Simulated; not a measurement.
# Lu2As: properties of a relaxed candidate

Aim: for this structure of Lu2As, compute bands, density of states and charges.

Computed with an electronic-structure code (DFT PBE, scalar-relativistic, plane waves, PAW, unless a step's input says otherwise).

1 further run of the same task is left out (it didn't finish).

**1. The system as given**

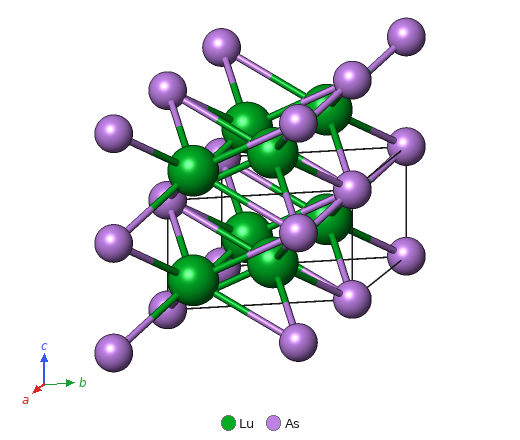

Start, viewed slightly off an axis; lutetium green, arsenic purple. 2×1×2 cells are drawn. Atoms on the faces are drawn again on the opposite ones.

Structure file:

```xyz
3
Lattice="5.1944 0.0000 0.0000 -2.5972 4.4985 0.0000 0.0000 0.0000 3.0850" Properties=species:S:1:pos:R:3 pbc="T T T"
Lu    0.0000    2.9990    1.5425
Lu    2.5972    1.4995    1.5425
As    0.0000    0.0000    0.0000
```

The cell was relaxed beforehand at this level, from a database cell with other species swapped in; it needn't be the stable form of this composition. At a tolerance of 0.05 Å it has space group P6/mmm (No. 191); it has 24.03 Å³/atom, an uncorrected energy of +0.14 eV/atom over the elements.

**2. Static run: bands, density of states and charges**

Contents of input.yaml:

```yaml
crystal:
  lattice:
    - [5.1944035849, 0.0, 0.0]
    - [-2.5972017925, 4.498485462, 0.0]
    - [0.0, 0.0, 3.0849799111]
  atoms:
    - { symbol: Lu, position: [0.3333333333, 0.6666666667, 0.5] }
    - { symbol: Lu, position: [0.6666666667, 0.3333333333, 0.5] }
    - { symbol: As, position: [0.0, 0.0, 0.0] }
basis:
  ecutwfc: 420
kpoints:
  mp_grid: { grid: [12, 12, 14] }
  band_path:
    path:
      - [[0.0, 0.0, 0.0], [0.5, 0.0, 0.0], [0.33333333, 0.33333333, 0.0], [0.0, 0.0, 0.0], [0.0, 0.0, 0.5], [0.5, 0.0, 0.5], [0.33333333, 0.33333333, 0.5], [0.0, 0.0, 0.5]]
      - [[0.5, 0.0, 0.5], [0.5, 0.0, 0.0]]
      - [[0.33333333, 0.33333333, 0.5], [0.33333333, 0.33333333, 0.0]]
    npoints: 14
hamiltonian:
  xc: pbe
scf:
  occupations: { method: gaussian, width: 0.1 }
  n_extra_bands: 7
output:
  forces: true
  stress: true
  eigenvalues: true
  populations: true
  dos: { projected: true, de: 0.02, nscf_kmesh: { grid: [15, 15, 17] } }
  bader: true
  write_density: true
  write_potential: true
  elf: true
  volumetric_format: npy
```

Command:

```
dft run input.yaml --threads 1 --pin off --max-ram 2560MiB --backend cpu --events-out ev --progress --plain --runs-dir out
```

Standard output:

```text
Warning: RAYON_NUM_THREADS=1 ignored (pool sized by the plan → 1); use --threads N
Lu: projections on atomic orbitals take those of the free atom [Kr 4d10] 4f14 5s2 5p6 5d1 6s2, of charge +0.00 (hamiltonian.pseudopotentials.projection_atoms); the dataset's partial waves leave at most 5.1e-5 of an orbital's norm unspanned inside its sphere
scf.n_extra_bands = 7 over 33 filled bands (N_el = 65.0): the run solves 40 bands
Engine: dft, x86_64-unknown-linux-gnu
Pseudopotentials: kind: paw
Pseudopotential: Lu, paw, valence charge 25, recommended cutoff 420 eV (normal), Lu.paw
Pseudopotential: As, paw, valence charge 15, recommended cutoff 420 eV (normal), As.paw
Functional definition: PBE
  parameter kappa = 0.804
  parameter beta = 0.06672455060314922
  exchange = pbe_x(kappa = kappa, mu = beta*pi^2/3)
  correlation = pbe_c(beta = beta)
Crystal: 3 atoms, lattice volume = 72.087 Å³
Basis set: ecut = 420 eV, 1409 PW (Γ), exchange–correlation on 72×72×48 points (8 copies of the dense FFT grid, shifted against one another)
Bands: 40, of which v1, the nominal top of the filled ones, is band 33 counted from 1 (32 counted from 0)
Symmetry: 24 space group operations
Space group: P6/mmm (ITA 191), of the structure as read, at distance tolerance 4.2e-5 Å
k-points: 152 of 2016
Non-local potential: Lu, projectors of the file, l = 0: 3, l = 1: 2, l = 2: 2, l = 3: 3
Non-local potential: As, projectors of the file, l = 0: 2, l = 1: 2, l = 2: 3, l = 3: 1
PAW form: soft (Blöchl's): semilocal exchange-correlation on the pseudo side does not see the compensation charge
PAW one-centre angular grid: Lu, 590 points (default); XC on 64 Gauss nodes
PAW one-centre angular grid: As, 590 points (default); XC on 64 Gauss nodes
Initial density: superposition of atomic densities (neutral atoms: chi_scale 0, normalization atom), corrected by the library's trained network
Initial wavefunctions: pseudopotential atomic-orbital guess
Functional: x = pbe(κ = 0.804, μ = 0.2195149727645171), c = pbe(β = 0.06672455060314922)
SCF iter   1: F=—  HF=-34320.572612 eV  |F-HF|=—  |Δ(HF+E_count)|=         —  Δρ=2.97e-3  dr2=1.24e-2  ethr=1.77e-3  ⟨swp⟩=5.6  Hψ=24729  notcnv=0
preconditioner: auto → Kerker (q_TF=auto, 2.682 Å⁻¹)  [metal: Δε(μ)=0.009 eV  Ē_g=12.550 eV  σ=0.100 eV  W_gap=0.05  n_scr=26 (ndim 8)  ℏωp=31.2 eV  f_vac=0.000  D(μ)=3.18/eV (n_scr^D=32)]
SCF iter   2: F=—  HF=-34320.564347 eV  |F-HF|=—  |Δ(HF+E_count)|=   8.26e-3  Δρ=2.15e-3  dr2=4.96e-3  ethr=1.90e-5  ⟨swp⟩=2.9  Hψ=13705  notcnv=0  defer=25
SCF iter   3: F=—  HF=-34320.563397 eV  |F-HF|=—  |Δ(HF+E_count)|=   9.50e-4  Δρ=1.32e-3  dr2=2.17e-3  ethr=7.63e-6  ⟨swp⟩=2.9  Hψ=13300  notcnv=0  defer=27
SCF iter   4: F=—  HF=-34320.562884 eV  |F-HF|=—  |Δ(HF+E_count)|=   5.13e-4  Δρ=6.15e-4  dr2=2.50e-4  ethr=3.33e-6  ⟨swp⟩=2.0  Hψ=8588  notcnv=0  defer=27
SCF iter   5: F=—  HF=-34320.562808 eV  |F-HF|=—  |Δ(HF+E_count)|=   7.55e-5  Δρ=2.15e-4  dr2=3.00e-5  ethr=3.84e-7  ⟨swp⟩=3.2  Hψ=13499  notcnv=0  defer=27
SCF iter   6: F=—  HF=-34320.562792 eV  |F-HF|=—  |Δ(HF+E_count)|=   1.65e-5  Δρ=6.17e-5  dr2=3.55e-6  ethr=4.62e-8  ⟨swp⟩=2.9  Hψ=12031  notcnv=0  defer=27
SCF iter   7: F=—  HF=-34320.562787 eV  |F-HF|=—  |Δ(HF+E_count)|=   4.66e-6  Δρ=3.26e-5  dr2=7.04e-7  ethr=5.46e-9  ⟨swp⟩=3.0  Hψ=11379  notcnv=0  defer=27
SCF iter   8: F=—  HF=-34320.562787 eV  |F-HF|=—  |Δ(HF+E_count)|=   1.46e-7  Δρ=1.27e-5  dr2=1.17e-7  ethr=1.08e-9  ⟨swp⟩=2.6  Hψ=11638  notcnv=0  defer=27
SCF iter   9: F=-34320.562787 eV  HF=-34320.562787 eV  |F-HF|=6.16e-9  |Δ(HF+E_count)|=   3.07e-8  Δρ=2.99e-6  dr2=4.98e-9  ethr=1.54e-10  ⟨swp⟩=17.6  Hψ=66907  notcnv=0
SCF 1 converged in 9 iterations: F = -34320.562787 eV  dr2 = 4.98e-9
  Residual-converged pass: ⟨swp⟩=1.1  Hψ=6696  notcnv=0  max |occ|·‖R‖ = 7.1e-9 eV (tolerance 1.0e-8 eV)  dr2=4.98e-9  dr2_onsite=9.49e-9  max |Δocc| = 3.6e-11
NSCF: frozen V_eff on 129 k-points
NSCF: frozen V_eff on 243 k-points
SCF converged after 9 iterations
Free energy (F): -34320.562787 eV
Harris-Foulkes:  -34320.562787 eV  (|F-HF|=6.16e-9)
Internal energy: -34320.546877 eV  (E = F + TS)
E sigma→0 (E₀):  -34320.554832 eV
Entropy (-TS):   -0.015910 eV (-5.303 meV/atom)
Fermi energy:    14.781484 eV
--- Per-component energies (eV) ---
  E_band       = -144.929692
  E_kinetic    = 941.952096
  E_local      = -14714.742281  (includes V_loc(G=0)·N_el)
  E_nonlocal   = 484.017501
  E_hartree    = 6403.228325
  E_xc         = -516.178140
  E_vxc        = -596.721525  (∫ρ·V_xc dr)
  E_paw        = -16584.808367  (= ΣΔE_a)
  E_vpaw       = 934.107157  (= ΣTr[D̂ρ^β])
  E_aug_tail   = 0.000072  (compensation charges beyond the density's cutoff)
  E_ewald      = -10334.016083
  E_smearing   = -0.015910  (= −TS)
  E_closure    = -0.000000  (closes the sum)
  Σ components = -34320.562787   (vs F -34320.562787, Δ=0.00e0)
--- Forces (eV/Å), atoms counted from 1 ---
  atom   1  Lu     0.00000000    -0.00000000     0.00000000
  atom   2  Lu    -0.00000000     0.00000000     0.00000000
  atom   3  As     0.00000000    -0.00000000     0.00000000
  max |Σ_I F_I| component: 1.39e-17 eV/Å
--- Stress (GPa, compression-positive) ---
        0.003802      -0.000000       0.000000
        0.000000       0.003802       0.000000
        0.000000       0.000000      -0.007663
  P = ⅓ Tr σ = -0.0000 GPa (-0.000 kbar)
--- Band table (eV; the first three rows and the last of 152) ---
  k-point 0: bands = ["-41.7975", "-41.7058", "-21.2553", "-21.2307", "-21.2307", "-21.2005", "-21.2005", "-12.8511", "-12.8511", "-12.2229", "-12.2229", "-12.0995", "-11.9637", "2.8354", "9.3305", "9.3704", "9.4029", "9.4029", "9.4590", "9.4590", "9.4760", "9.4760", "9.4934", "9.4972", "9.4972", "9.5141", "9.5194", "9.5602", "11.1033", "11.1033", "11.4866", "14.3911", "14.7166", "15.3558", "15.3558", "17.5369", "18.7125", "18.7125", "19.5896", "19.5896"]
  k-point 1: bands = ["-41.7954", "-41.7037", "-21.2541", "-21.2311", "-21.2311", "-21.2005", "-21.2005", "-12.8464", "-12.8464", "-12.2193", "-12.2193", "-12.1394", "-11.9998", "2.9077", "9.3329", "9.3708", "9.4061", "9.4061", "9.4616", "9.4616", "9.4744", "9.4744", "9.4850", "9.4935", "9.4935", "9.5142", "9.5195", "9.5516", "11.1653", "11.1653", "11.6344", "14.5870", "14.6193", "15.2937", "15.2937", "17.2264", "18.2370", "18.2370", "19.8362", "19.8362"]
  k-point 2: bands = ["-41.7894", "-41.6980", "-21.2506", "-21.2321", "-21.2321", "-21.2004", "-21.2004", "-12.8333", "-12.8333", "-12.2497", "-12.2091", "-12.2091", "-12.1000", "3.1205", "9.3390", "9.3719", "9.4153", "9.4153", "9.4644", "9.4669", "9.4669", "9.4699", "9.4699", "9.4865", "9.4865", "9.5145", "9.5196", "9.5302", "11.3467", "11.3467", "12.0266", "14.0834", "15.0862", "15.0862", "15.2879", "16.8168", "17.6716", "17.6716", "19.0672", "19.0672"]
  k-point 151: bands = ["-41.7096", "-41.7096", "-21.2380", "-21.2380", "-21.2305", "-21.1998", "-21.1998", "-12.8334", "-12.7560", "-12.7560", "-12.4577", "-12.4577", "-12.0656", "4.9485", "9.3969", "9.3969", "9.4157", "9.4309", "9.4309", "9.4389", "9.4389", "9.4588", "9.4641", "9.4641", "9.5025", "9.5235", "9.5235", "9.5456", "10.1874", "11.8601", "11.8601", "14.0853", "14.6290", "14.6290", "16.0797", "17.5731", "17.5731", "18.2197", "18.2197", "18.3157"]
--- Löwdin populations: 3 sites ---
  site symbol       q [e]
     0     Lu     24.9248
     1     Lu     24.9248
     2     As     15.0344
  spilling = 0.001785 (of n_electrons = 65.000000)
--- Bader charges: 3 sites ---
  site symbol  charge [e]  shift [e]
     0     Lu      0.5595     0.0000
     1     Lu      0.5595     0.0000
     2     As     -1.1190     0.0000
  estimated error of the sums over rays = 3.2e-4 e
```

Wall time 69 s (1 thread of Intel Xeon at 2.70GHz, shared host); peak memory 0.73 GiB.

Site by site:

| atom | Löwdin electrons | Bader charge (e) | Bader volume (Å³) |
| --- | --- | --- | --- |
| Lu1 | 24.92 | +0.56 | 22.0 |
| Lu2 | 24.92 | +0.56 | 22.0 |
| As3 | 15.03 | -1.12 | 28.1 |

bands.tsv at the labelled points (eV, zero at the Fermi level; the bands nearest the Fermi level):

| point | band 30 | band 31 | band 32 | band 33 | band 34 | band 35 | band 36 | band 37 |
| --- | --- | --- | --- | --- | --- | --- | --- | --- |
| Γ | -3.68 | -3.29 | -0.39 | -0.07 | 0.57 | 0.57 | 2.75 | 3.93 |
| M | -3.33 | -2.61 | -0.23 | 0.21 | 0.28 | 2.08 | 2.56 | 3.07 |
| K | -4.94 | -0.73 | -0.73 | -0.20 | 0.46 | 0.46 | 1.87 | 3.62 |
| Γ | -3.68 | -3.29 | -0.39 | -0.07 | 0.57 | 0.57 | 2.75 | 3.93 |
| A | -1.81 | -1.81 | -1.24 | -1.24 | 0.95 | 0.95 | 1.34 | 2.01 |
| L | -3.24 | -2.65 | -1.03 | -0.17 | 0.34 | 0.90 | 2.58 | 2.75 |
| H | -2.92 | -2.92 | -0.70 | -0.15 | -0.15 | 1.30 | 2.79 | 2.79 |
| A | -1.81 | -1.81 | -1.24 | -1.24 | 0.95 | 0.95 | 1.34 | 2.01 |
| L | -3.24 | -2.65 | -1.03 | -0.17 | 0.34 | 0.90 | 2.58 | 2.75 |
| M | -3.33 | -2.61 | -0.23 | 0.21 | 0.28 | 2.08 | 2.56 | 3.07 |
| H | -2.92 | -2.92 | -0.70 | -0.15 | -0.15 | 1.30 | 2.79 | 2.79 |
| K | -4.94 | -0.73 | -0.73 | -0.20 | 0.46 | 0.46 | 1.87 | 3.62 |

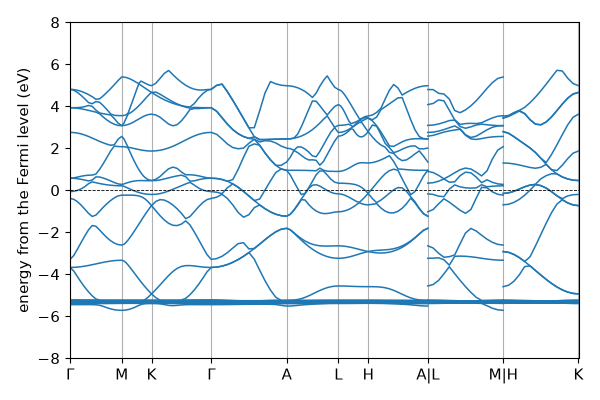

Bands along the path. Deeper bands lie below the window drawn.

Counts of states by energy window (eV from the Fermi level), total and by projection:

```csv
from,to,total,Lu 5d,Lu 4f,As 4p
-8,-7,0.00,0.00,0.00,0.00
-7,-6,0.00,0.00,0.00,0.00
-6,-5,28.52,0.14,27.87,0.27
-5,-4,1.26,0.24,0.06,0.64
-4,-3,2.15,0.68,0.02,1.20
-3,-2,1.25,0.50,0.01,0.60
-2,-1,1.09,0.62,0.00,0.19
-1,0,2.69,1.91,0.01,0.29
0,1,3.71,2.88,0.01,0.34
1,2,2.65,1.84,0.01,0.52
```

The solved bands begin to run out at 3.0 eV, so nothing above is shown.

A further 28 or so states lie below the table's range.

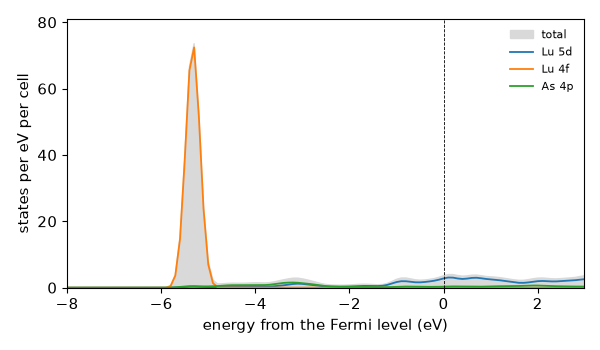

Total and projected density of states, smoothed over about 0.40 eV.

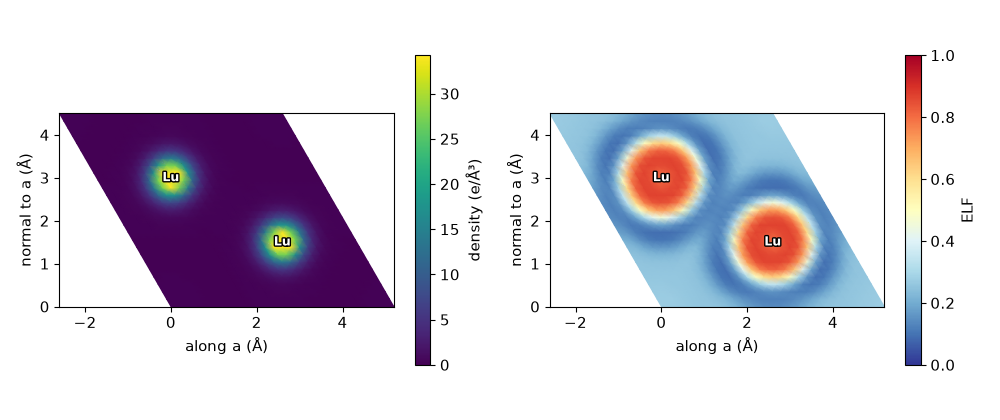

Density (left) and ELF (right) in a lattice plane of the grid's cell (edges 5.19 and 5.19 Å, at 0.500 of the third edge), which holds Lu. Only atoms in the plane are labelled; the density scale stops at 34.25 e/Å³. Both are smooth fields of the valence electrons: close to the nuclei they are not physical.

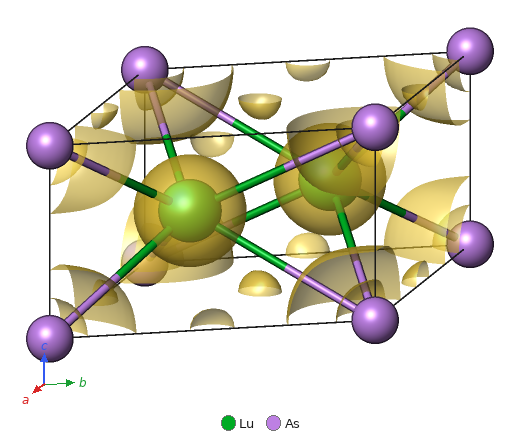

Surface of ELF = 0.53, drawn in one cell.

Maxima of ELF outside the ion cores: 0.66 in the shell around As, 0.9 Å from As; 0.59 between the atoms, 2.2 Å from Lu.

**3. Outcome**

```
                 quantity                 value
                      gap          none (metal)
states at the Fermi level  3.42 per eV per cell
            Bader charges  Lu +0.56, As -1.12 e
```

In words: There is no gap at this level. Of the projected weight within 0.25 eV of the Fermi level, the largest part is Lu 5d (81 %). Bader charges reach 1.1 e, so charge transfer in this metal is strong. These runs have no spin-orbit coupling; with Lu it would split and shift bands.
